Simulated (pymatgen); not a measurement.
# What a change of the lattice constants does to the lines of MgV₂O₄

MgV₂O₄ (space group Fd3̄m, No. 227), a = 8.420 Å. Kinematic patterns for Cu Kα₁ radiation (1.5406 Å), computed for this cell and for copies with all axes scaled by −2.0 % and −1.0 %.

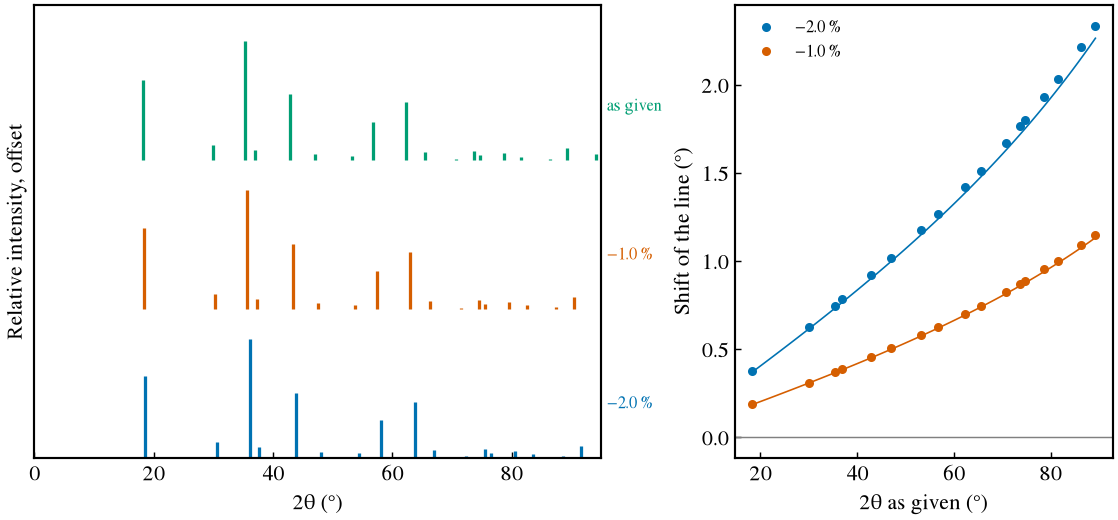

When every axis shrinks by 2.0 %, (111) at 18.23° moves by 0.38° and (553) at 89.29° by 2.33°. Differentiating Bragg's law gives Δ(2θ) = −2 tan θ · Δd/d (the curves on the right), so the same strain shifts lines at high angles most. That's why lattice constants are best taken from them.

Run times and hardware (pymatgen, X-ray powder pattern, MgV2O4): 3 runs, 1.6 s each, on 1 thread of Arm Neoverse V2, shared host.
